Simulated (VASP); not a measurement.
# How the atoms sit in WSi₂

WSi₂, tetragonal, space group I4/mmm (No. 139), with a = 3.170 Å and c = 7.751 Å. Cell and atoms were relaxed with PBEsol with D3(BJ) dispersion in VASP.

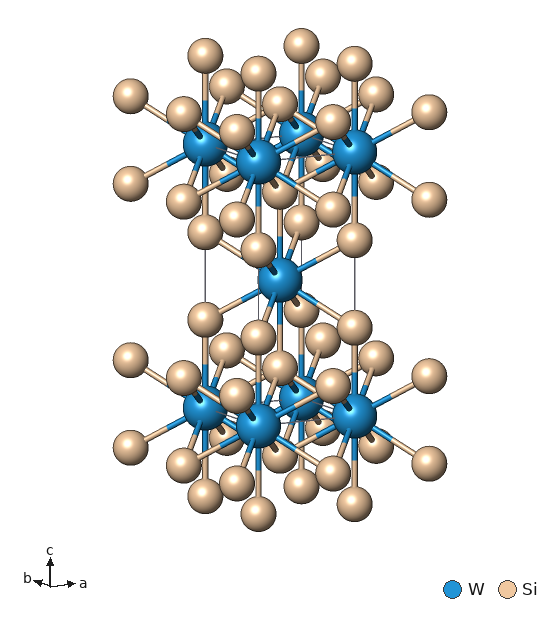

Atoms beyond the cell are drawn where they complete the neighbours of those inside.

Each W has ten Si neighbours, 2.58–2.59 Å away. Each Si is bound to five W. Taken together, the bonds run through the whole crystal in three dimensions.

With 2 formula units in a cell of 77.9 Å³ the density is 10.23 g/cm³.

Run time: 53 s on 8 MPI ranks of Intel Xeon 6975P-C (Granite Rapids), shared host (VASP, cell relaxation, PBEsol+D3(BJ), Si2W, 3 atoms, k-mesh 14×14×14, cutoff 450 eV).
